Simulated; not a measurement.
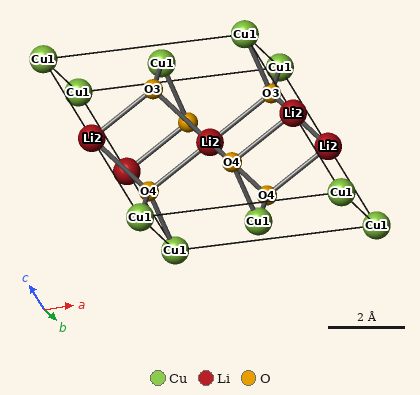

*The input geometry (ball-and-stick view of the cell 2 times as large as that of the calculation, set on its symmetry axes, seen at an oblique angle; atoms are numbered from 1 in the order of the input). An atom can appear more than once, as a periodic image.*

## Run report: LiCuO2, single-point calculation

The run: single-point calculation of LiCuO2 (4 atoms in the cell). Method and program: DFT PBE, scalar-relativistic, plane waves, PAW, no spin polarisation.

The structure derives from a Materials Project entry. Figures and captions count atoms from 1; the log counts them from 0 in places.

### Log
```
Engine: dft, aarch64-unknown-linux-gnu
Pseudopotentials: kind: paw
Pseudopotential: Cu, paw, valence charge 19, recommended cutoff 420 eV (normal), Cu.paw
Pseudopotential: Li, paw, valence charge 3, recommended cutoff 420 eV (normal), Li.paw
Pseudopotential: O, paw, valence charge 6, recommended cutoff 420 eV (normal), O.paw
Functional definition: PBE
  parameter kappa = 0.804
  parameter beta = 0.06672455060314922
  exchange = pbe_x(kappa = kappa, mu = beta*pi^2/3)
  correlation = pbe_c(beta = beta)
Crystal: 4 atoms, lattice volume = 36.938 Å³
Basis set: ecut = 420 eV, 733 PW (Γ), exchange–correlation on 48×48×80 points (8 copies of the dense FFT grid, shifted against one another)
Bands: 21, of which v1, the nominal top of the filled ones, is band 17 counted from 1 (16 counted from 0)
Symmetry: 4 space group operations
Space group: C2/m (ITA 12), of the structure as read, at distance tolerance 3.3e-5 Å
k-points: 242 of 864
Non-local potential: Cu, projectors of the file, l = 0: 3, l = 1: 2, l = 2: 3, l = 3: 1
Non-local potential: Li, projectors of the file, l = 0: 3, l = 1: 2, l = 2: 1
Non-local potential: O, projectors of the file, l = 0: 2, l = 1: 2, l = 2: 1
PAW form: soft (Blöchl's): semilocal exchange-correlation on the pseudo side does not see the compensation charge
PAW one-centre angular grid: Cu, 590 points (default); XC on 64 Gauss nodes
PAW one-centre angular grid: Li, 110 points (default); XC on 64 Gauss nodes
PAW one-centre angular grid: O, 110 points (default); XC on 64 Gauss nodes
Initial density: superposition of atomic densities (neutral atoms: chi_scale 0, normalization atom), corrected by the library's trained network
Initial wavefunctions: pseudopotential atomic-orbital guess
Functional: x = pbe(κ = 0.804, μ = 0.2195149727645171), c = pbe(β = 0.06672455060314922)
SCF iter   1: F=—  HF=-7964.125223 eV  |F-HF|=—  |Δ(HF+E_count)|=         —  Δρ=1.08e-2  dr2=2.53e-2  ethr=1.77e-3  ⟨swp⟩=5.9  Hψ=20990  notcnv=0
preconditioner: auto → Resta (q_TF=auto, 2.691 Å⁻¹)  ε∞=6.5  [insulator: Δε(μ)=0.426 eV  Ē_g=12.804 eV  σ=0.050 eV  W_gap=1.00  n_scr=18 (ndim 8)  ℏωp=29.9 eV  f_vac=0.007  D(μ)=0.00/eV (n_scr^D=0)  ε∞_Penn≈6.5]
SCF iter   2: F=—  HF=-7964.121512 eV  |F-HF|=—  |Δ(HF+E_count)|=   3.71e-3  Δρ=3.87e-3  dr2=2.29e-3  ethr=7.43e-5  ⟨swp⟩=2.4  Hψ=9123  notcnv=0
SCF iter   3: F=—  HF=-7964.120938 eV  |F-HF|=—  |Δ(HF+E_count)|=   5.74e-4  Δρ=1.60e-3  dr2=6.43e-4  ethr=6.72e-6  ⟨swp⟩=2.9  Hψ=9034  notcnv=0
SCF iter   4: F=—  HF=-7964.120835 eV  |F-HF|=—  |Δ(HF+E_count)|=   1.03e-4  Δρ=3.27e-4  dr2=3.54e-5  ethr=1.89e-6  ⟨swp⟩=2.0  Hψ=7994  notcnv=0
SCF iter   5: F=—  HF=-7964.120836 eV  |F-HF|=—  |Δ(HF+E_count)|=   8.96e-7  Δρ=9.43e-5  dr2=3.26e-6  ethr=1.04e-7  ⟨swp⟩=2.0  Hψ=7609  notcnv=0
SCF iter   6: F=—  HF=-7964.120837 eV  |F-HF|=—  |Δ(HF+E_count)|=   6.86e-7  Δρ=2.68e-5  dr2=2.25e-7  ethr=9.57e-9  ⟨swp⟩=2.0  Hψ=7503  notcnv=0
SCF iter   7: F=—  HF=-7964.120837 eV  |F-HF|=—  |Δ(HF+E_count)|=   1.56e-7  Δρ=9.34e-6  dr2=3.37e-8  ethr=6.62e-10  ⟨swp⟩=2.0  Hψ=8294  notcnv=0
SCF iter   8: F=—  HF=-7964.120837 eV  |F-HF|=—  |Δ(HF+E_count)|=   1.71e-8  Δρ=1.47e-6  dr2=8.12e-10  ethr=9.90e-11  ⟨swp⟩=2.0  Hψ=7411  notcnv=0
SCF iter   9: F=—  HF=-7964.120837 eV  |F-HF|=—  |Δ(HF+E_count)|=  3.77e-10  Δρ=3.94e-7  dr2=5.80e-11  ethr=2.39e-12  ⟨swp⟩=2.0  Hψ=8436  notcnv=0
SCF iter  10: F=-7964.120837 eV  HF=-7964.120837 eV  |F-HF|=2.73e-12  |Δ(HF+E_count)|=  3.37e-11  Δρ=1.05e-7  dr2=3.71e-12  ethr=1.00e-12  ⟨swp⟩=5.0  Hψ=21451  notcnv=0
SCF 1 converged in 10 iterations: F = -7964.120837 eV  dr2 = 3.71e-12
  greatest PAW one-centre occupation: 1.000 electrons in one spin orbital (limit 2), on the Cu atom at site 0 (counted from 0), in its partial waves of l = 0
```

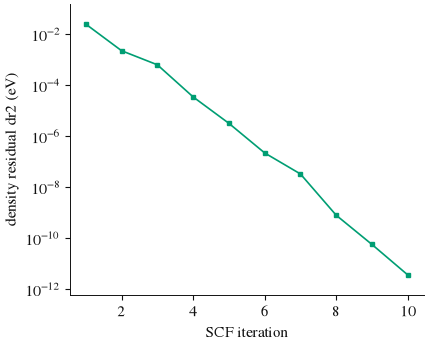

*Convergence of the self-consistent field: density residual dr2 against the SCF iteration.*

The residual falls at every step.

```
NSCF: frozen V_eff on 30 k-points
SCF converged after 10 iterations
Free energy (F): -7964.120837 eV
Harris-Foulkes:  -7964.120837 eV  (|F-HF|=2.73e-12)
Internal energy: -7964.120837 eV  (E = F + TS)
E sigma→0 (E₀):  -7964.120837 eV
Fermi energy:    7.900172 eV
--- Per-component energies (eV) ---
  E_band       = -599.443380
  E_kinetic    = 668.222090
  E_local      = -6268.591742  (includes V_loc(G=0)·N_el)
  E_nonlocal   = 442.886665
  E_hartree    = 2695.109503
  E_xc         = -248.243225
  E_vxc        = -318.184800  (∫ρ·V_xc dr)
  E_paw        = -1988.272805  (= ΣΔE_a)
  E_vpaw       = -513.999590  (= ΣTr[D̂ρ^β])
  E_aug_tail   = 0.004929  (compensation charges beyond the density's cutoff)
  E_ewald      = -3265.236253
  E_smearing   = -0.000000  (= −TS)
  E_closure    = -0.000000  (closes the sum)
  Σ components = -7964.120837   (vs F -7964.120837, Δ=0.00e0)
--- Forces (eV/Å), atoms counted from 1 ---
  atom   1  Cu     0.00000000     0.00000000     0.00000000
  atom   2  Li     0.00000000     0.00000000     0.00000000
  atom   3  O     -0.04604049     0.00000000     0.19283567
  atom   4  O      0.04604049     0.00000000    -0.19283567
  max |Σ_I F_I| component: 6.94e-18 eV/Å
--- Stress (GPa, compression-positive) ---
        4.896565       0.000000       0.387782
        0.000000       2.682598       0.000000
        0.387777       0.000000       2.971933
  P = ⅓ Tr σ = 3.5170 GPa (35.170 kbar)
--- Band table (eV; the first three rows and the last of 242) ---
  k-point 0: bands = ["-105.2494", "-62.9511", "-62.9275", "-61.8655", "-35.4891", "-10.7963", "-9.3397", "1.3633", "2.4830", "4.2876", "4.9932", "5.3060", "5.6234", "6.2703", "6.4264", "6.9296", "7.7070", "9.3350", "12.7573", "15.9866", "20.9305"]
  k-point 1: bands = ["-105.2494", "-62.9511", "-62.9275", "-61.8655", "-35.4891", "-10.7385", "-9.4265", "1.5575", "2.4961", "4.2839", "4.9888", "5.3059", "5.5679", "6.3041", "6.3685", "6.6212", "7.7167", "9.3894", "12.9904", "16.0111", "21.0341"]
  k-point 2: bands = ["-105.2494", "-62.9512", "-62.9275", "-61.8655", "-35.4891", "-10.5950", "-9.6268", "2.0148", "2.5232", "4.2837", "4.9786", "5.3058", "5.3287", "6.1088", "6.2572", "6.3876", "7.7043", "9.4936", "13.4273", "16.0708", "21.2391"]
  k-point 241: bands = ["-105.2491", "-62.9520", "-62.9273", "-61.8709", "-35.4756", "-10.3607", "-9.0283", "1.6349", "2.3766", "3.1154", "3.2217", "5.2735", "5.5627", "6.1821", "6.6681", "6.6780", "7.0757", "9.1277", "14.5989", "16.9245", "20.2054"]
```

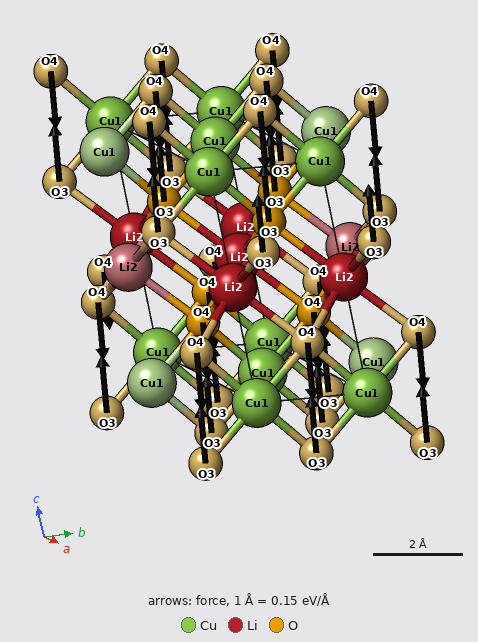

*Forces on the atoms as black arrows (ball-and-stick view of the cell 2 times as large as that of the calculation, set on its symmetry axes, seen slightly off an axis; neighbours outside the cell are drawn fainter; atoms are numbered from 1 in the order of the input).*

The largest act on O3, O4 (0.20 eV/Å). The geometry is not a stationary point of this energy.

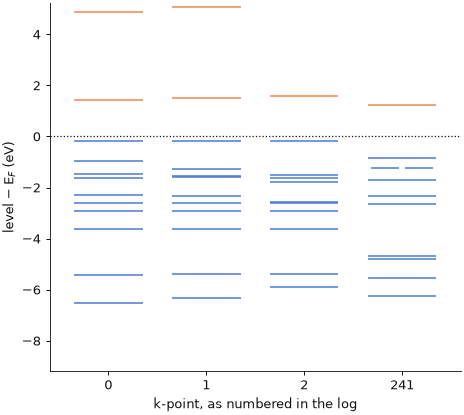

*Kohn–Sham levels near the Fermi level (dotted) at the few k-points that the log prints; levels within 0.02 eV of each other stand side by side.*

Among these points the highest filled and lowest empty levels are 1.41 eV apart; the gap on the full mesh, 0.35 eV, has an edge at a point that isn't printed.

The run was set up as follows.

### Input
```yaml
crystal:
  lattice:
    - [2.8334563393, -1.3609390862, -0.0094945928]
    - [2.8334563393, 1.3609390862, -0.0094945928]
    - [-2.7061310353, 0.0, 4.7985976548]
  atoms:
    - { symbol: Cu, position: [0.0, 0.0, 0.0] }
    - { symbol: Li, position: [0.0, 0.0, 0.5] }
    - { symbol: O, position: [0.4209699679, 0.4209699679, 0.7435018781] }
    - { symbol: O, position: [0.5790300321, 0.5790300321, 0.2564981219] }
basis:
  ecutwfc: 420
  ecutrho_ratio: 4
kpoints:
  mp_grid: { grid: [12, 12, 6] }
hamiltonian:
  xc: pbe
scf:
  occupations: { method: gaussian, width: 0.05 }
output:
  forces: true
  stress: true
  eigenvalues: true
  eigenstates:
    kpoints:
      - [0.0, -0.5, 0.0]
      - [0.005411503, -0.494588497, -0.00516833]
      - [-0.005411503, -0.505411503, 0.00516833]
      - [-0.002599202, -0.497400798, 0.0]
      - [0.002599202, -0.502599202, 0.0]
      - [-1.8133e-05, -0.500018133, 0.009164646]
      - [1.8133e-05, -0.499981867, -0.009164646]
      - [0.001988597, -0.494335576, -0.003654561]
      - [-0.001988597, -0.505664424, 0.003654561]
      - [0.003813688, -0.496186312, 0.002825823]
      - [-0.003813688, -0.503813688, -0.002825823]
      - [-0.001850736, -0.498174909, 0.006480384]
      - [0.001850736, -0.501825091, -0.006480384]
      - [0.001613213, -0.495385486, 0.002307275]
      - [-0.001613213, -0.504614514, -0.002307275]
      - [0.166666667, -0.166666667, -0.5]
      - [0.17207817, -0.161255164, -0.50516833]
      - [0.161255164, -0.17207817, -0.49483167]
      - [0.164067464, -0.164067464, -0.5]
      - [0.169265869, -0.169265869, -0.5]
      - [0.166648533, -0.1666848, -0.490835354]
      - [0.1666848, -0.166648533, -0.509164646]
      - [0.168655264, -0.161002243, -0.503654561]
      - [0.16467807, -0.172331091, -0.496345439]
      - [0.170480355, -0.162852978, -0.497174177]
      - [0.162852978, -0.170480355, -0.502825823]
      - [0.164815931, -0.164841575, -0.493519616]
      - [0.168517402, -0.168491758, -0.506480384]
      - [0.16827988, -0.162052153, -0.497692725]
      - [0.165053453, -0.17128118, -0.502307275]
    de_dk: true
    e_range: [-0.7739146302207, 0.772022559567]
```

Run as:
```bash
dft run input.yaml --threads 4 --pin off --max-ram 9216MiB --backend cpu --events-out ev --progress --plain --runs-dir out
```

### Key numbers

| quantity | value |
| --- | --- |
| outcome | converged |
| space group (tolerance 0.01 Å) | C2/m (12) |
| electrons treated | 34 |
| free energy | −7964.1208 eV |
| Fermi energy | 7.900 eV |
| gap on the k-point mesh | 0.35 eV |
| pressure | 3.52 GPa |
| largest force (length of the vector) | 0.198 eV/Å |
| hardware | 4 threads of Arm Neoverse V2, 24 GiB of memory available, shared host |
| wall time | 4 s (CPU time 15 s) |
| peak memory | 0.45 GiB |
